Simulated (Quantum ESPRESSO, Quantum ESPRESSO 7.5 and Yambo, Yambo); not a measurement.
**Excitons of TlBr (Pm-3m): kernels and approximations**

Aim: the absorption spectrum of TlBr (Pm-3m) with electron-hole interaction, and what each part of the kernel does.

Main program and level: Quantum ESPRESSO 7.5 and Yambo 5.3.0; PBE and many-body steps on it, plane waves.

### Step 1. Starting point

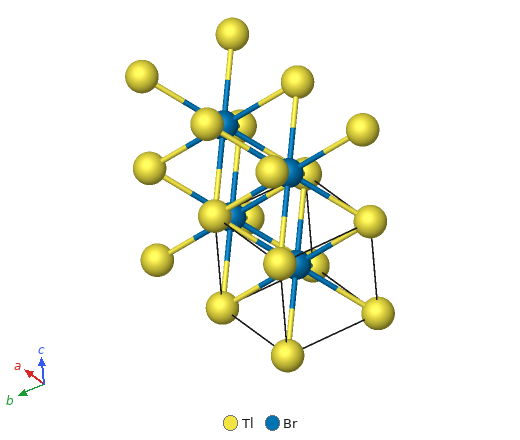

Start, viewed from a free direction; thallium yellow, bromine blue. 2×1×2 cells are drawn. Some periodic images of atoms are drawn too.

Coordinates:

```cif
data_structure
_symmetry_space_group_name_H-M 'Pm-3m'
_symmetry_Int_Tables_number 221
_cell_length_a 3.9800
_cell_length_b 3.9800
_cell_length_c 3.9800
_cell_angle_alpha 90.000
_cell_angle_beta 90.000
_cell_angle_gamma 90.000
_cell_volume 63.04
loop_
_atom_site_label
_atom_site_type_symbol
_atom_site_symmetry_multiplicity
_atom_site_Wyckoff_symbol
_atom_site_fract_x
_atom_site_fract_y
_atom_site_fract_z
_atom_site_occupancy
Tl1 Tl 1 a 0.00000 0.00000 0.00000 1
Br1 Br 1 b 0.50000 0.50000 0.50000 1
```

The cell and positions come from the Crystallography Open Database and are kept as given unless a step says otherwise. Spin-orbit coupling is left out unless a step names it.

### Step 2. Empty states on the mesh, 4×4×4 mesh, 162 bands

This step: Quantum ESPRESSO 7.5; DFT, PBE, plane waves, norm-conserving pseudopotentials.

The sums over transitions need many empty states on a uniform mesh; this step solves for them.

Contents of pw.in:

```
&control
  calculation = 'nscf'
  prefix = 'x'
  outdir = 'o'
  pseudo_dir = 'pseudo'
/
&system
  ibrav = 0
  nat = 2
  ntyp = 2
  ecutwfc = 76.0
  nbnd = 162
  force_symmorphic = .true.
/
&electrons
  conv_thr = 1e-9
  electron_maxstep = 80
  diago_full_acc = .true.
  diago_thr_init = 5e-6
/
ATOMIC_SPECIES
  Tl 204.38 Tl.upf
  Br 79.904 Br.upf
CELL_PARAMETERS angstrom
  3.9800000000 0.0000000000 0.0000000000
  0.0000000000 3.9800000000 0.0000000000
  0.0000000000 0.0000000000 3.9800000000
ATOMIC_POSITIONS crystal
  Tl 0.0000000000 0.0000000000 0.0000000000
  Br 0.5000000000 0.5000000000 0.5000000000
K_POINTS automatic
  4 4 4 0 0 0
```

Started as:

```console
$ OMP_NUM_THREADS=1 mpirun -n 8 pw.x -nk 4 -in pw.in > pw.out
```

Output:

```text
Program PWSCF v.7.5 starts

     This program is part of the open-source Quantum ESPRESSO suite
     for quantum simulation of materials; please cite
         "P. Giannozzi et al., J. Phys.:Condens. Matter 21 395502 (2009);
         "P. Giannozzi et al., J. Phys.:Condens. Matter 29 465901 (2017);
         "P. Giannozzi et al., J. Chem. Phys. 152 154105 (2020);
     in publications or presentations arising from this work. More details at

     Atomic positions and unit cell read from directory:
     o/x.save/

     Message from routine setup:
[...]
k = 0.0000 0.0000-0.5000 (  4748 PWs)   bands (ev):

[...]
55.0355  55.1571  55.4642  56.1786  57.0943  57.7847  57.7847  59.0176
     [... 9 further rows ...]
    96.7059  97.5828  98.2717  98.3390  99.8343 100.0236 100.0237 100.1866
   100.1866 100.8100

          k = 0.0000 0.2500 0.2500 (  4741 PWs)   bands (ev):

     [... further k-points ...]

     highest occupied, lowest unoccupied level (ev):     7.5293    9.3938

     XML data file, pseudopotentials, collected wavefunctions

=------------------------------------------------------------------------------=
   JOB DONE.
=------------------------------------------------------------------------------=
```

The job ended after 13 s (8 MPI ranks of Arm Neoverse V1, shared host; peak memory 0.64 GiB).

This step gave:

```
gap                                                           : 1.864 eV
k of the valence top                                          : 0, 0, -0.5
k of the conduction bottom                                    : 0, 0, -0.5
least direct gap                                              : 1.864 eV
k points computed                                             : 10
lowest point of the top converged band, above the valence top : 91.5119 eV
```

On this mesh the gap is 1.864 eV.

The density comes from a self-consistent run that is not shown.

### Step 3. Conversion and set-up

This step: Yambo 5.3.0; conversion and set-up on PBE, plane waves, norm-conserving pseudopotentials.

The states are converted to the many-body program's format and the q mesh is built.

Started as:

```console
$ (cd o/x.save; p2y > p2y.log; mv SAVE ../..); yambo > setup.log
```

Output:

```text
 Yambo, version 5.3.0

 [02] CORE Variables Setup
 =========================

  [02.01] Unit cells
  ==================

  Cell kind             :  CUB
  Atoms in the cell     :  Tl  Br
  number of Tl atoms    :  1
  number of Br atoms    :  1

  List of atomic masses
  Mass of Tl    :  204.3800
  Mass of Br    :  79.90400

  List of atomic coordinates    : [cc]
  Tl1       :  0.000000  0.000000  0.000000  order 1
  Br1       :  3.760555  3.760555  3.760555  order 2

  Alat factors          :  7.521110  7.521110  7.521110 [a.u.]
  Direct lattice volume :  425.4473 [a.u.]
[...]
IBZ Q-points                                      :  10
 BZ  Q-points                                      :   64

 K/Q-points units:
 rlu = crystal or reduced units; cc = cartesian coordinates; iku = interal k-units

 Q [ 1]         [rlu]:  0.000000  0.000000  0.000000
 Q [ 2]         [rlu]:  0.000000  0.000000  0.250000
 Q [ 3]         [rlu]:  0.000000  0.000000 -0.500000
[...]
Q [ 8]         [rlu]:  0.250000  0.250000 -0.500000
 Q [ 9]         [rlu]:  0.250000 -0.500000 -0.500000
 Q [10]         [rlu]: -0.500000 -0.500000 -0.500000

  [03.01] X indexes
  =================

   [03.01.01] Sigma indexes
   ========================

 [06] Game Over & Game summary
```

### Step 4. Screening and self-energy, 4×4×4 mesh, 162 bands, screening to 197.3 eV

G0W0 replaces the xc potential by the self-energy, built once from these orbitals. Only a window of levels is corrected, while the sums run over the empty bands that the input names.

This step: G0W0 on PBE, plane waves, norm-conserving pseudopotentials.

Contents of gw1.in:

```
HF_and_locXC
gw0
dyson
ppa
em1d
rim_cut
RandQpts= 1000000
RandGvec= 1 RL
EXXRLvcs= 76 Ry
VXCRLvcs= 304 Ry
Chimod= "HARTREE"
% BndsRnXp
 1 | 162 |
%
NGsBlkXp= 14.5 Ry
% LongDrXp
 1 | 1 | 1 |
%
% GbndRnge
 1 | 162 |
%
DysSolver= "n"
ExtendOut
PPAPntXp= 27.21138 eV
% QPkrange
 1 | 10 | 17 | 25 |
%
```

Started as:

```console
$ OMP_NUM_THREADS=1 mpirun -n 8 yambo -F gw1.in -J gw1 -C gw1 > gw1.log
```

Output:

```text
 Yambo, version 5.3.0

 [02] CORE Variables Setup
 =========================

  [... cell, symmetries and grids as in the set-up ...]

  [02.05] Energies & Occupations
  ==============================

  [X] === General ===
  [X] Electronic Temperature                        :  0.000000  0.000000 [eV K]
  [X] Bosonic    Temperature                        :  0.000000  0.000000 [eV K]
  [X] Finite Temperature mode                       : no
  [X] El. density                                   :  0.60275E+24 [cm-3]
[...]
Sx RL components                                 :   4801

   QP @ state[ 1 ] K range                          :   1  10
   QP @ state[ 1 ] b range                          :  17  25
   GF energies kind                                 : Perdew, Burke & Ernzerhof(X)+Perdew, Burke & Ernzerhof(C)
   GF WF`s kind                                     : Perdew, Burke & Ernzerhof(X)+Perdew, Burke & Ernzerhof(C)
   Xs energies kind                                 : Perdew, Burke & Ernzerhof(X)+Perdew, Burke & Ernzerhof(C)
   Xs WF`s kind                                     : Perdew, Burke & Ernzerhof(X)+Perdew, Burke & Ernzerhof(C)

 [11] Game Over & Game summary
```

This step gave:

- G0W0 gap on the mesh: 3.454 eV
- starting gap on the mesh: 1.864 eV
- k of the valence top: 0, 0, -0.5
- k of the conduction bottom: 0, 0, -0.5
- least direct G0W0 gap on the computed points: 3.454 eV

The gap on the mesh goes from 1.86 eV to 3.45 eV, a correction of +1.59 eV.

The gap opens by 1.590 eV; the next steps shift the empty bands rigidly by 1.590 eV.

### Step 5. Excitons

Optical absorption needs the electron-hole interaction, solved here in a basis of vertical transitions on the mesh.

This step: Bethe-Salpeter equation on PBE with a scissors shift, plane waves, norm-conserving pseudopotentials.

Contents of bse3.in:

```
optics
bss
bse
em1s
dipoles
rim_cut
RandQpts= 1000000
RandGvec= 1 RL
Chimod= "HARTREE"
BSKmod= "SEX"
BSEmod= "resonant"
BSSmod= "d"
BSENGexx= 30 Ry
BSENGBlk= 6 Ry
% BSEQptR
 1 | 1 |
%
% BSEBands
 16 | 25 |
%
% BEnRange
 0 | 8 | eV
%
% BDmRange
 0.1 | 0.1 | eV
%
BEnSteps= 161
% BLongDir
 1 | 0 | 0 |
%
% BndsRnXs
 1 | 85 |
%
NGsBlkXs= 6 Ry
% LongDrXs
 1 | 1 | 1 |
%
% KfnQP_E
 1.59 | 1.0 | 1.0 |
%
WRbsWF
```

Started as:

```console
$ OMP_NUM_THREADS=1 mpirun -n 8 yambo -F bse3.in -J bse3 -C bse3 > bse3.log
```

Output:

```text
 Yambo, version 5.3.0

 [02] CORE Variables Setup
 =========================

  [... cell, symmetries and grids as in the set-up ...]

  [02.05] Energies & Occupations
  ==============================

  [X] === General ===
  [X] Electronic Temperature                        :  0.000000  0.000000 [eV K]
  [X] Bosonic    Temperature                        :  0.000000  0.000000 [eV K]
  [X] Finite Temperature mode                       : no
  [X] El. density                                   :  0.60275E+24 [cm-3]
  [X] Fermi Level                                   :  7.529347 [eV]

  [X] === Gaps and Widths ===
  [X] Conduction Band Min                           :  1.864470 [eV]
  [X] Valence Band Max                              :  0.000000 [eV]
  [X] Filled Bands                                  :  19
  [X] Empty Bands                                   :   20  162
  [X] Direct Gap                                    :  1.864470 [eV]
  [X] Direct Gap localized at k                     :  3
  [X] Indirect Gap                                  :  1.864470 [eV]
  [X] Indirect Gap between kpts                     :  3  3
  [X] Last valence band width                       :  1.916832 [eV]
  [X] 1st conduction band width                     :  5.155642 [eV]

 [03] Transferred momenta grid and indexing
 ==========================================

 [BZ sampling] Q-grid is User defined and/or read from the database

 IBZ Q-points                                      :  10
 BZ  Q-points                                      :   64

 K/Q-points units:
 rlu = crystal or reduced units; cc = cartesian coordinates; iku = interal k-units

 Q [ 1]         [rlu]:  0.000000  0.000000  0.000000
 Q [ 2]         [rlu]:  0.000000  0.000000  0.250000
 Q [ 3]         [rlu]:  0.000000  0.000000 -0.500000
 Q [ 4]         [rlu]:  0.000000  0.250000  0.250000
 Q [ 5]         [rlu]:  0.000000  0.250000 -0.500000
 Q [ 6]         [rlu]:  0.000000 -0.500000 -0.500000
 Q [ 7]         [rlu]:  0.250000  0.250000  0.250000
 Q [ 8]         [rlu]:  0.250000  0.250000 -0.500000
 Q [ 9]         [rlu]:  0.250000 -0.500000 -0.500000
 Q [10]         [rlu]: -0.500000 -0.500000 -0.500000

  [03.01] X + BSE indexes
  =======================

   [03.01.01] Sigma indexes
   ========================

 [04] Coloumb potential Random Integration (RIM)
 ===============================================

  [04.01] RIM initialization
  ==========================

  * Diagonal components only detected *

  8 x (sBL volume)        :  0.072879 [a.u.]
  sBZ random points       :  1000000
  Points outside the sBZ  :   7992674
  RL volume               :  0.583034 [a.u.]
  Integrated volume       :  0.583568 [a.u.]

  [04.02] RIM integrals
  =====================

  Gamma point sphere radius             :  0.075768 [a.u.]
  Points outside the sphere             :   799758
  [Int_sBZ(q=0) 1/q^2]*(Vol_sBZ)^(-1/3) =:  7.677921
                                 should be <:  7.795600

  Summary of Coulomb integrals for non-metallic bands |Q|[au] RIM/Bare

  Q [1] 0.100000E-4 0.984904 * Q [2] 0.208852 1.050352
  Q [4] 0.295361 1.048056 * Q [7] 0.361742 1.034451
  Q [3] 0.417703 1.019613 * Q [5] 0.467007 1.017752
  Q [8] 0.511580 1.015471 * Q [6] 0.590722 1.012155
  Q [9] 0.626555 1.010963 * Q [10] 0.723483 1.008585

 [WARNING] [Xs] User bands 1-85 break level degeneracy

 [WARNING] [BS] User bands 16-25 break level degeneracy

 [05] External/Internal QP corrections
 =====================================

 [QP_apply] Action to be applied: USER defined scissor

  [05.01]  QP corrections report
  ==============================

  [K+QP] === General ===
  [K+QP] Electronic Temperature                     :  0.000000  0.000000 [eV K]
  [K+QP] Bosonic    Temperature                     :  0.000000  0.000000 [eV K]
  [K+QP] Finite Temperature mode                    : no
  [K+QP] El. density                                :  0.60275E+24 [cm-3]
  [K+QP] Fermi Level                                :  0.000000 [eV]

  [K+QP] === Gaps and Widths ===
[...]
[K+QP] Direct Gap                                 :  3.454470 [eV]
  [K+QP] Direct Gap localized at k                  :  3
  [K+QP] Indirect Gap                               :  3.454470 [eV]
  [K+QP] Indirect Gap between kpts                  :  3  3
  [K+QP] Last valence band width                    :  1.916832 [eV]
  [K+QP] 1st conduction band width                  :  5.155642 [eV]

  [coarse-grid] Minimum Bare Gap        [ev]:  1.864470
  [coarse-grid] Minimum Gap Correction  [ev]:  1.590000

  Eqp @ K [ 1]
  -125.4588  -70.5642  -70.5642  -70.5642  -59.4697  -59.4697  -59.4697  -59.4694
  -59.46942 -13.73551 -10.10680 -10.10680  -9.93090  -9.93090  -9.93090  -4.64828
  -1.299693 -1.299693 -1.299693  8.610112  8.610112  8.820828  8.820828  8.820828
   12.74847  15.06238  15.06238  15.06238  16.81236  16.81236  16.81236  17.53094
   17.53094  22.03247  22.03247  22.03247  22.63656  25.49308  25.49308  25.49308
  Eqp @ K [ 2]
  -125.4589  -70.5644  -70.5642  -70.5642  -59.4697  -59.4697  -59.4697  -59.4694
[...]
Eqp @ K [ 3]
[...]
Eqp @ K [ 4]
[...]
Eqp @ K [ 5]
[...]
Eqp @ K [ 6]
[...]
Eqp @ K [ 7]
[...]
Eqp @ K [ 8]
[...]
Eqp @ K [ 9]
[...]
-1.91683  -1.91683  -1.91683   3.74028   3.74028   3.74028  14.40216  14.40216
   14.40216  17.83402  18.44227  18.44227  18.89397  18.89397  18.89397  21.80304
   21.80304  21.80304  23.16453  23.16453  23.16453  24.24200  24.24200  24.24200

 [06] Dipoles
 ============

  [06.01] Setup: observables and procedures
  =========================================

  [WARNING] [r,Vnl^pseudo] included in position and velocity dipoles.

  [WARNING] In case H contains other non local terms, these are neglected

 [07] Static Dielectric Matrix
 =============================

 [SLK-Inversion]  Pools        :  2
 [SLK-Inversion]  BLACS grid   :  2  2

 [WR./bse3//ndb.em1s]------------------------------------------------------------
  Brillouin Zone Q/K grids (IBZ/BZ)                :   10   64   10   64
  RL vectors                                       :   6031 [WF]
  Coulomb cutoff potential                         : none
  Electronic Temperature                           :  0.000000 [K]
  Bosonic    Temperature                           :  0.000000 [K]
  Static diel. fun.  energies                      : Perdew, Burke & Ernzerhof(X)+Perdew, Burke & Ernzerhof(C)
  wavefunctions                                    : Perdew, Burke & Ernzerhof(X)+Perdew, Burke & Ernzerhof(C)
  Global Gauge                                     : length
  X matrix size                                    :  123
  X band range                                     :    1   85
  X e/h energy range                               : -1.000000 -1.000000 [eV]
  X Time ordering                                  : T
  X Hxc Kernel                                     : HARTREE
  X Drude frequency                                :  0.000000  0.000000
  X poles                                          :  100.0000 [o/o]
  RL vectors in the sum                            :   6031
  [r,Vnl] included                                 : yes
  Field direction                                  :  0.577350E-5  0.577350E-5  0.577350E-5
  BZ energy Double Grid                            : no
  BZ energy DbGd points                            : 0
  BZ Q point size factor                           : -1.000000
  X Optical Averaged directions                    : none

 [08] Bethe Salpeter Equation driver
 ===================================

  [08.01] Bethe Salpeter Equation @q1
  ===================================

   [08.01.01] Transition pre-analysis @q1
   ======================================

   [08.01.02] Transition Groups build-up @q1
   =========================================

   [BSK] Transition groups (total):   40
   [BSK] Size (resonant):  1536
   [BSK]         (total):  1536
   [BSK] N. of matrices :  1

   [08.01.03] Loading Dipoles @q1
   ==============================

   [08.01.04] Independent Particles properties @q1
   ===============================================

   ==========================================================

   [BSE] Exchange components :  1213
   [BSE] Correlation components :   123   461

    [08.01.05.01] Screened interaction header I/O
    =============================================

    [08.01.05.02] Main kernel loop
    ==============================

    [08.01.05.03] Wave-Function Phases
    ==================================

    [BSE] WF phases found       :  42.02083 [o/o]

   [08.01.06] BSE solver(s) @q1
   ============================

   [SLK-Digonalization]  Pools        :  2
   [SLK-Digonalization]  BLACS grid   :  2  2

   [08.01.07] Diago Solver @q1
   ===========================

 [11] Game Over & Game summary
```

This step gave:

```yaml
transitions_in_the_window: 1536
direct_gap_of_the_transition_levels: 3.454 eV
lowest_state: 3.126 eV
first_strong_exciton_over_a_fiftieth_of_the_strongest_listed: 3.126 eV
binding_of_the_lowest_state_below_the_direct_gap: 0.3284 eV
coulomb_term_of_one_mesh_cell: 0.3925 eV
```

The binding is 0.84 times the screened Coulomb term of one mesh cell (0.39 eV), so it is not shown settled.

The lowest state lies at 3.126 eV, 0.328 eV under the direct gap.

Lines within 3 meV are set at the lowest of them, and the highest group, which the list may cut short, is left out; lines within 3 meV are set at the lowest of them, and the highest group, which the list may cut short, is left out. Exciton lines, with heights relative to the strongest:

```
position (eV)  lines merged  strength, relative
        3.126             3                  28
        3.896             3                  38
        3.926             3                 0.0
        5.156             3                 100
        5.248             1                 0.0
        5.258             6                 0.0
```

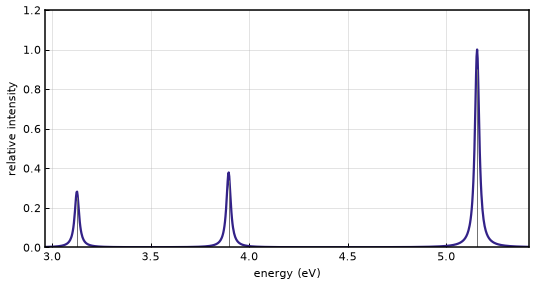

The exciton spectrum, broadened with Lorentzians of width 0.027 eV; bars mark the lines.

The ε₂ has structure finer than the step of the table below, so its rows give means over 0.5 eV, whole bins alone (the curve runs from 0 to 8 eV). Peaks (eV: height): BSE 3.15: 10.0, 3.90: 14.1, 5.15: 37.4, 6.00: 23.2; no electron-hole interaction 3.45: 7.97, 4.25: 9.53, 5.60: 19.1, 6.50: 23.3, 7.85: 7.65.

Field along x; broadening 0.1 eV; transition window only. Limits: finite bands, cutoff and mesh; no spin-orbit coupling; coarse k mesh; exciton not shown settled in the k mesh. ε₂ against photon energy; means over each step:

```
photon energy (eV)     BSE  no electron-hole interaction
               0.5  0.0629                        0.0445
               1.0  0.0832                        0.0561
               1.5   0.118                        0.0743
               2.0   0.193                         0.107
               2.5   0.466                         0.186
               3.0    4.78                         0.637
               3.5    2.53                          3.94
               4.0    6.70                          2.94
               4.5    1.69                          3.03
               5.0    16.1                          1.16
               5.5    9.73                          10.3
               6.0    13.7                          8.38
               6.5    3.54                          16.3
               7.0    3.78                          5.29
               7.5    3.17                          4.23
```

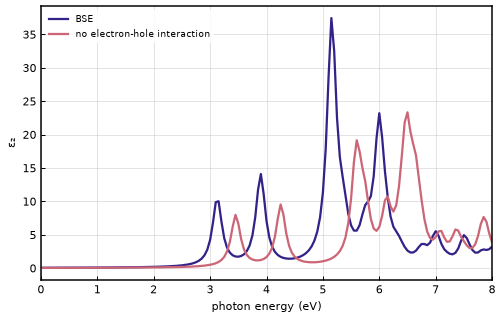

ε₂ against photon energy.

The program warns that the window of bands cuts a degenerate level, which breaks the symmetry of states and spectrum.

[end of part 1 of 3]

[Paths, hosts, dates, memory and timing lines, banners, echoed tables and standing remarks are left out of the program output.]

[Logs are printed without paths, hosts, clocks, repeated set-up lines and the standing remarks that a program may print on its own settings, such as how far it seeks lower states.]

[Runs of the session that timed out or met a known fault of the program may be left out.]

[Hosts, paths, dates, database ids (printed as entryN), source tags and the programs' standing remarks are cut or masked in the printed files.]
